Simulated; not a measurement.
# Li₃ClO: zone-centre modes as displacements

Li₃ClO (space group Pm3̄m, No. 221), with a = 3.833 Å. The arrows show how the atoms move in two of the vibrations at the zone centre; half a period later all arrows turn round. Modes computed with PBEsol by linear response.

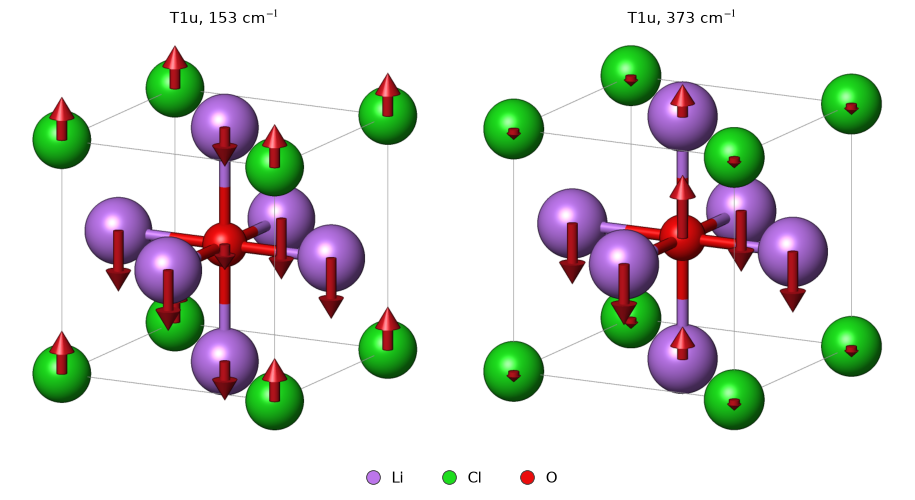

- The T1u mode at 153 cm⁻¹ is threefold, so the motion can also point elsewhere; in it Cl has 48 % of the kinetic energy. It absorbs infrared light.
- The T1u mode at 373 cm⁻¹ is threefold, so the motion can also point elsewhere; in it O has 50 % of the kinetic energy. It absorbs infrared light.
- The electric field that a polar vibration sets up near the zone centre splits off a longitudinal mode at a higher frequency, which isn't drawn here.

Cost of the run (DFPT phonons, PBEsol, Li3ClO, 5 atoms, k-mesh 6×6×6, cutoff 979.6 eV): 31 s of wall time on 4 threads of Arm Neoverse V2, shared host.
